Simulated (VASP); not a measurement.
CoSi: geometry relaxation (part 1 of 4)

- system: CoSi (P2₁3, 8 atoms in the cell)
- method: Kohn-Sham DFT of a periodic cell, PBE, VASP PAW PBE potentials, recommended, spin-polarised (VASP 6.6.1)

The structure derives from an entry of the Crystallography Open Database.

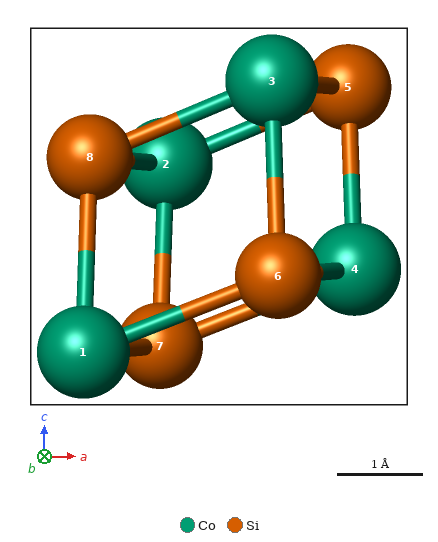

The input geometry (ball-and-stick view of the cell of the calculation, along the b axis; atoms are numbered from 1 in the order of the input).

INCAR
```
PREC = Accurate ; ENCUT = 600
EDIFF = 1E-6 ; ISMEAR = 1
SIGMA = 0.1 ; LREAL = F
LASPH = T ; NELM = 150
ALGO = Normal ; ISIF = 3
LWAVE = F ; LCHARG = F
ISPIN = 2 ; MAGMOM = 1.5 1.5 -1.5 -1.5 0 0 0 0
LORBIT = 11 ; LMAXMIX = 4
GGA = PE ; IBRION = 2
NSW = 90 ; EDIFFG = -0.01
AMIX = 0.2 ; BMIX = 1E-4
AMIX_MAG = 0.8 ; BMIX_MAG = 1E-4
KPAR = 4
```

KPOINTS
```
Automatic mesh
0
Gamma
  8 8 8
```

POSCAR
```
CoSi
1.0
    4.4380000000      0.0000000000      0.0000000000
    0.0000000000      4.4380000000      0.0000000000
    0.0000000000      0.0000000000      4.4380000000
Co Si
4 4
Direct
    0.1400000000      0.1400000000      0.1400000000
    0.3600000000      0.8600000000      0.6400000000
    0.6400000000      0.3600000000      0.8600000000
    0.8600000000      0.6400000000      0.3600000000
    0.8430000000      0.8430000000      0.8430000000
    0.6570000000      0.1570000000      0.3430000000
    0.3430000000      0.6570000000      0.1570000000
    0.1570000000      0.3430000000      0.6570000000
```

Command:
```bash
cat potpaw_PBE.64/Co/POTCAR potpaw_PBE.64/Si/POTCAR > POTCAR
mpirun -np 4 vasp_std > vasp.out
```

OSZICAR
```
N       E                     dE             d eps       ncg     rms          rms(c)
DAV:   1     0.376660511057E+03    0.37666E+03   -0.24775E+04 15500   0.215E+03
DAV:   2    -0.245226336880E+02   -0.40118E+03   -0.39203E+03 15500   0.430E+02
DAV:   3    -0.583343965881E+02   -0.33812E+02   -0.32797E+02 18123   0.146E+02
DAV:   4    -0.600267403309E+02   -0.16923E+01   -0.16768E+01 20229   0.311E+01
DAV:   5    -0.600878015976E+02   -0.61061E-01   -0.61042E-01 21682   0.526E+00    0.286E+01
DAV:   6    -0.556768661154E+02    0.44109E+01   -0.63187E+01 23663   0.867E+01    0.124E+01
DAV:   7    -0.548801969147E+02    0.79667E+00   -0.61275E+00 24378   0.325E+01    0.955E+00
DAV:   8    -0.547559532845E+02    0.12424E+00   -0.16516E+00 24806   0.151E+01    0.350E+00
DAV:   9    -0.547257105267E+02    0.30243E-01   -0.33103E-01 21664   0.652E+00    0.131E+00
DAV:  10    -0.547241646547E+02    0.15459E-02   -0.25174E-02 21591   0.212E+00    0.622E-01
DAV:  11    -0.547243381269E+02   -0.17347E-03   -0.44254E-03 18475   0.749E-01    0.425E-01
DAV:  12    -0.547244975619E+02   -0.15944E-03   -0.42777E-03 23876   0.639E-01    0.153E-01
DAV:  13    -0.547246033723E+02   -0.10581E-03   -0.84866E-04 22290   0.309E-01    0.740E-02
DAV:  14    -0.547245786097E+02    0.24763E-04   -0.12437E-04 20386   0.957E-02    0.441E-02
DAV:  15    -0.547245705800E+02    0.80297E-05   -0.24863E-05 18236   0.559E-02    0.176E-02
DAV:  16    -0.547245730604E+02   -0.24804E-05   -0.29040E-06 11036   0.151E-02    0.897E-03
DAV:  17    -0.547245724587E+02    0.60172E-06   -0.28906E-06  9175   0.183E-02
   1 F= -.54724572E+02 E0= -.54725660E+02  d E =-.547246E+02  mag=    -0.0000
       N       E                     dE             d eps       ncg     rms          rms(c)
DAV:   1    -0.547448204598E+02   -0.20247E-01   -0.29205E+00 15516   0.106E+01    0.991E-01
DAV:   2    -0.547391131382E+02    0.57073E-02   -0.13371E-01 23106   0.366E+00    0.248E-01
DAV:   3    -0.547382677445E+02    0.84539E-03   -0.59867E-03 23774   0.885E-01    0.244E-01
DAV:   4    -0.547370840103E+02    0.11837E-02   -0.27300E-03 20940   0.476E-01    0.764E-02
DAV:   5    -0.547370193063E+02    0.64704E-04   -0.36941E-04 21767   0.246E-01    0.380E-02
DAV:   6    -0.547370106067E+02    0.86996E-05   -0.14513E-05 18127   0.335E-02    0.225E-02
DAV:   7    -0.547370088672E+02    0.17395E-05   -0.13159E-05 17453   0.401E-02    0.553E-03
DAV:   8    -0.547370086918E+02    0.17546E-06   -0.63674E-07  8982   0.662E-03
   2 F= -.54737009E+02 E0= -.54738038E+02  d E =-.124362E-01  mag=    -0.0000
       N       E                     dE             d eps       ncg     rms          rms(c)
DAV:   1    -0.547654073784E+02   -0.28399E-01   -0.85761E+00 15516   0.179E+01    0.171E+00
DAV:   2    -0.547480645991E+02    0.17343E-01   -0.39254E-01 22883   0.622E+00    0.416E-01
DAV:   3    -0.547458147240E+02    0.22499E-02   -0.17049E-02 23498   0.148E+00    0.413E-01
DAV:   4    -0.547424167815E+02    0.33979E-02   -0.77047E-03 21198   0.803E-01    0.133E-01
DAV:   5    -0.547422214233E+02    0.19536E-03   -0.11368E-03 22016   0.432E-01    0.643E-02
DAV:   6    -0.547421997300E+02    0.21693E-04   -0.35877E-05 18556   0.531E-02    0.419E-02
DAV:   7    -0.547421918578E+02    0.78723E-05   -0.44673E-05 17278   0.730E-02    0.883E-03
DAV:   8    -0.547421916596E+02    0.19813E-06   -0.21150E-06 12730   0.120E-02
   3 F= -.54742192E+02 E0= -.54743113E+02  d E =-.176192E-01  mag=     0.0000
       N       E                     dE             d eps       ncg     rms          rms(c)
DAV:   1    -0.547444668796E+02   -0.22750E-02   -0.55353E-01 15516   0.477E+00    0.428E-01
DAV:   2    -0.547433252416E+02    0.11416E-02   -0.25127E-02 23209   0.164E+00    0.110E-01
DAV:   3    -0.547431534293E+02    0.17181E-03   -0.11708E-03 24030   0.393E-01    0.106E-01
DAV:   4    -0.547429114822E+02    0.24195E-03   -0.48314E-04 22316   0.195E-01    0.319E-02
DAV:   5    -0.547429010519E+02    0.10430E-04   -0.58170E-05 22249   0.973E-02    0.162E-02
DAV:   6    -0.547428987360E+02    0.23158E-05   -0.26474E-06 12179   0.142E-02    0.874E-03
DAV:   7    -0.547428981856E+02    0.55043E-06   -0.21892E-06  9145   0.175E-02
   4 F= -.54742898E+02 E0= -.54743848E+02  d E =-.183257E-01  mag=     0.0000
       N       E                     dE             d eps       ncg     rms          rms(c)
DAV:   1    -0.547845342179E+02   -0.41635E-01   -0.32691E+00 17452   0.143E+01    0.181E+00
DAV:   2    -0.547532755803E+02    0.31259E-01   -0.31354E-01 23587   0.681E+00    0.426E-01
DAV:   3    -0.547492787525E+02    0.39968E-02   -0.22356E-02 24496   0.179E+00    0.423E-01
DAV:   4    -0.547458364279E+02    0.34423E-02   -0.63835E-03 17697   0.514E-01    0.598E-02
DAV:   5    -0.547458180609E+02    0.18367E-04   -0.28634E-04 18718   0.155E-01    0.561E-02
DAV:   6    -0.547457585181E+02    0.59543E-04   -0.65795E-05 17720   0.820E-02    0.254E-02
DAV:   7    -0.547457539600E+02    0.45581E-05   -0.17039E-05 19680   0.283E-02    0.106E-02
DAV:   8    -0.547457554634E+02   -0.15034E-05   -0.73078E-06 17594   0.321E-02    0.562E-03
DAV:   9    -0.547457554471E+02    0.16209E-07   -0.13704E-06  8922   0.162E-02
   5 F= -.54745755E+02 E0= -.54746711E+02  d E =-.285726E-02  mag=     0.0000
       N       E                     dE             d eps       ncg     rms          rms(c)
DAV:   1    -0.547506824556E+02   -0.49270E-02   -0.33940E-01 17452   0.448E+00    0.595E-01
DAV:   2    -0.547473608401E+02    0.33216E-02   -0.33631E-02 23509   0.220E+00    0.135E-01
DAV:   3    -0.547469515171E+02    0.40932E-03   -0.22874E-03 24464   0.577E-01    0.136E-01
DAV:   4    -0.547466119098E+02    0.33961E-03   -0.66638E-04 17829   0.174E-01    0.198E-02
DAV:   5    -0.547466092883E+02    0.26215E-05   -0.30915E-05 18729   0.561E-02    0.187E-02
DAV:   6    -0.547466047102E+02    0.45782E-05   -0.62386E-06 17243   0.250E-02    0.863E-03
DAV:   7    -0.547466047995E+02   -0.89365E-07   -0.15946E-06  9665   0.944E-03
   6 F= -.54746605E+02 E0= -.54747558E+02  d E =-.370661E-02  mag=     0.0000
       N       E                     dE             d eps       ncg     rms          rms(c)
DAV:   1    -0.547470536138E+02   -0.44890E-03   -0.85523E-03 16328   0.664E-01    0.850E-02
DAV:   2    -0.547470010497E+02    0.52564E-04   -0.94388E-04 24563   0.365E-01    0.244E-02
DAV:   3    -0.547469918806E+02    0.91692E-05   -0.63952E-05 22863   0.993E-02    0.207E-02
DAV:   4    -0.547469856171E+02    0.62635E-05   -0.15670E-05 18500   0.242E-02    0.330E-03
DAV:   5    -0.547469855602E+02    0.56899E-07   -0.73728E-07  9248   0.894E-03
   7 F= -.54746986E+02 E0= -.54747941E+02  d E =-.380761E-03  mag=     0.0000
       N       E                     dE             d eps       ncg     rms          rms(c)
DAV:   1    -0.547471289930E+02   -0.14338E-03   -0.43823E-03 16083   0.473E-01    0.609E-02
DAV:   2    -0.547471024284E+02    0.26565E-04   -0.48130E-04 24624   0.260E-01    0.175E-02
DAV:   3    -0.547470978514E+02    0.45771E-05   -0.32652E-05 22723   0.709E-02    0.149E-02
DAV:   4    -0.547470948074E+02    0.30440E-05   -0.70056E-06 17576   0.168E-02    0.225E-03
DAV:   5    -0.547470948148E+02   -0.74288E-08   -0.36010E-07  8702   0.641E-03
   8 F= -.54747095E+02 E0= -.54748052E+02  d E =-.490015E-03  mag=     0.0000
```

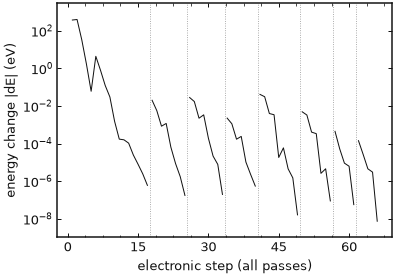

Convergence of the self-consistent field: energy change |dE| against the electronic step. Each stretch between dotted lines is the SCF of one geometry step of a relaxation. The 8 ionic steps take 5 to 17 electronic steps each. The density is held fixed in the first few steps, and dE rises again when its update begins.

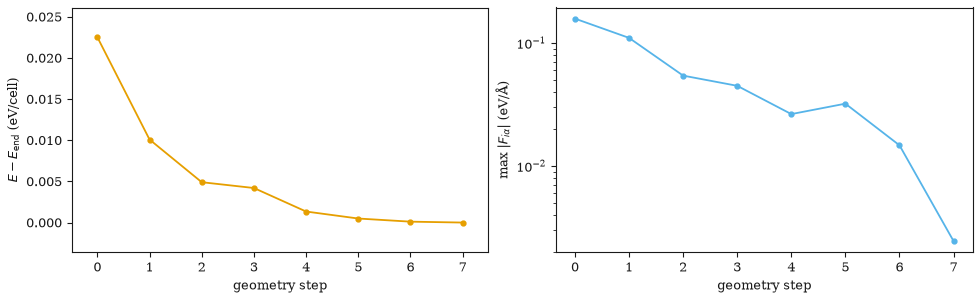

Progress of the relaxation, step by step (steps are counted from 0).

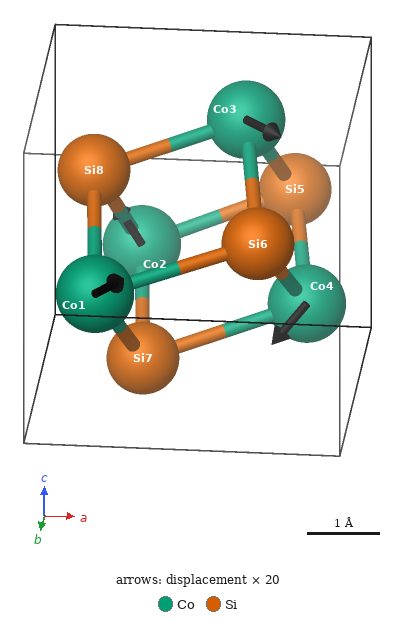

The starting structure with the displacements as black arrows, magnified 20 times (ball-and-stick view of the cell of the calculation, seen at an oblique angle). After 7 geometry steps the energy has fallen by 22.5 meV per cell of the calculation. The largest force component goes from 0.16 to 0.0025 eV/Å. The largest moves relative to the cell, 0.039 Å, are those of Co1, Co2, Co3 and Co4. Largest moves by element: Co 0.039 Å, Si 0.001 Å. Cell: a = b = c 4.438 → 4.429 Å (−0.2 %). Volume −0.6 %. Among the contacts that change: Co1–Si6 2.466 → 2.431 Å, Co1–Si5 2.283 → 2.317 Å. The space group stays P2_13 (No. 198). (Atoms are counted from 1 in the order of the input.)

Parts of OUTCAR
```
PREC = Accurate
   ENCUT = 600
   EDIFF = 1E-6
   ISMEAR = 1
   LREAL = F
   LASPH = T
   NELM = 150
   ISIF = 3
   ISPIN = 2
   LORBIT = 11
   GGA = PE
   IBRION = 2
   NSW = 90
   EDIFFG = -0.01
   AMIX = 0.2
   AMIX_MAG = 0.8

 ion  position               nearest neighbor table
   1  0.140  0.140  0.140-   5 2.28   6 2.33   7 2.33   8 2.33   7 2.47   8 2.47   6 2.47   2 2.72
                             4 2.72   2 2.72   4 2.72   3 2.72   3 2.72
   2  0.360  0.860  0.640-   6 2.28   5 2.33   7 2.33   8 2.33   7 2.47   8 2.47   5 2.47   1 2.72
                             3 2.72   1 2.72   3 2.72   4 2.72   4 2.72
   3  0.640  0.360  0.860-   7 2.28   6 2.33   5 2.33   8 2.33   8 2.47   6 2.47   5 2.47   4 2.72
                             2 2.72   2 2.72   4 2.72   1 2.72   1 2.72
   4  0.860  0.640  0.360-   8 2.28   6 2.33   7 2.33   5 2.33   6 2.47   5 2.47   7 2.47   3 2.72
                             1 2.72   1 2.72   3 2.72   2 2.72   2 2.72
   5  0.843  0.843  0.843-   1 2.28   2 2.33   3 2.33   4 2.33   3 2.47   4 2.47   2 2.47   6 2.75
                             7 2.75   8 2.75   6 2.75   8 2.75   7 2.75
   6  0.657  0.157  0.343-   2 2.28   1 2.33   3 2.33   4 2.33   3 2.47   4 2.47   1 2.47   8 2.75
                             5 2.75   5 2.75   7 2.75   7 2.75   8 2.75
   7  0.343  0.657  0.157-   3 2.28   2 2.33   1 2.33   4 2.33   4 2.47   2 2.47   1 2.47   8 2.75
                             5 2.75   8 2.75   6 2.75   6 2.75   5 2.75
   8  0.157  0.343  0.657-   4 2.28   2 2.33   3 2.33   1 2.33   2 2.47   1 2.47   3 2.47   7 2.75
                             5 2.75   7 2.75   5 2.75   6 2.75   6 2.75

  LATTYP: Found a simple cubic cell.
 ALAT       =     4.4380000000

  Lattice vectors:

 A1 = (   4.4380000000,   0.0000000000,   0.0000000000)
 A2 = (   0.0000000000,   4.4380000000,   0.0000000000)
 A3 = (   0.0000000000,   0.0000000000,   4.4380000000)

Analysis of symmetry for initial positions (statically):
=====================================================================
 Subroutine PRICEL returns:
 Original cell was already a primitive cell.

 Routine SETGRP: Setting up the symmetry group for a
 simple cubic supercell.

 Subroutine GETGRP returns: Found 12 space group operations
 (whereof  3 operations were pure point group operations)
 out of a pool of 48 trial point group operations.

The static configuration has the point symmetry C_3 .
 The point group associated with its full space group is T   .

Analysis of symmetry for dynamics (positions and initial velocities):
=====================================================================
 Subroutine PRICEL returns:
 Original cell was already a primitive cell.

 Routine SETGRP: Setting up the symmetry group for a
 simple cubic supercell.

 Subroutine GETGRP returns: Found 12 space group operations
 (whereof  3 operations were pure point group operations)
 out of a pool of 48 trial point group operations.

The dynamic configuration has the point symmetry C_3 .
 The point group associated with its full space group is T   .

Analysis of structural, dynamic, and magnetic symmetry:
=====================================================================
 Subroutine PRICEL returns:
 Original cell was already a primitive cell.

 Routine SETGRP: Setting up the symmetry group for a
 simple cubic supercell.

 Subroutine GETGRP returns: Found  4 space group operations
 (whereof  1 operations were pure point group operations)
 out of a pool of 48 trial point group operations.

The overall configuration has the point symmetry C_1 .
 The point group associated with its full space group is D_2 .

 Subroutine INISYM returns: Found  4 space group operations
 (whereof  1 operations are pure point group operations),
 and found     1 'primitive' translations

----------------------------------------------------------------------------------------

                                     Primitive cell

  volume of cell :      87.4102

  direct lattice vectors                    reciprocal lattice vectors
     4.438000000  0.000000000  0.000000000     0.225326724  0.000000000  0.000000000
     0.000000000  4.438000000  0.000000000     0.000000000  0.225326724  0.000000000
     0.000000000  0.000000000  4.438000000     0.000000000  0.000000000  0.225326724

  length of vectors
     4.438000000  4.438000000  4.438000000     0.225326724  0.225326724  0.225326724

  position of ions in fractional coordinates (direct lattice)
     0.140000000  0.140000000  0.140000000
     0.360000000  0.860000000  0.640000000
     0.640000000  0.360000000  0.860000000
     0.860000000  0.640000000  0.360000000
     0.843000000  0.843000000  0.843000000
     0.657000000  0.157000000  0.343000000
     0.343000000  0.657000000  0.157000000
     0.157000000  0.343000000  0.657000000

  ion indices of the primitive-cell ions
   primitive index   ion index
                 1           1
                 2           2
                 3           3
                 4           4
                 5           5
                 6           6
                 7           7
                 8           8

----------------------------------------------------------------------------------------

 KPOINTS: Automatic mesh

Automatic generation of k-mesh.
 Grid dimensions read from file:
 generate k-points for:    8    8    8

 Generating k-lattice:

  Cartesian coordinates                     Fractional coordinates (reciprocal lattice)
     0.028165840  0.000000000  0.000000000     0.125000000  0.000000000  0.000000000
     0.000000000  0.028165840  0.000000000     0.000000000  0.125000000  0.000000000
     0.000000000  0.000000000  0.028165840     0.000000000  0.000000000  0.125000000

  Length of vectors
     0.028165840  0.028165840  0.028165840

  Shift w.r.t. Gamma in fractional coordinates (k-lattice)
     0.000000000  0.000000000  0.000000000

 Subroutine IBZKPT returns following result:
 ===========================================

 Found    125 irreducible k-points:
```

The PBE cell relaxation behind this (8 atoms in its input) took 11 min of wall time on 4 MPI ranks of Intel Xeon Platinum 8488C (Sapphire Rapids). The host was shared with other jobs.
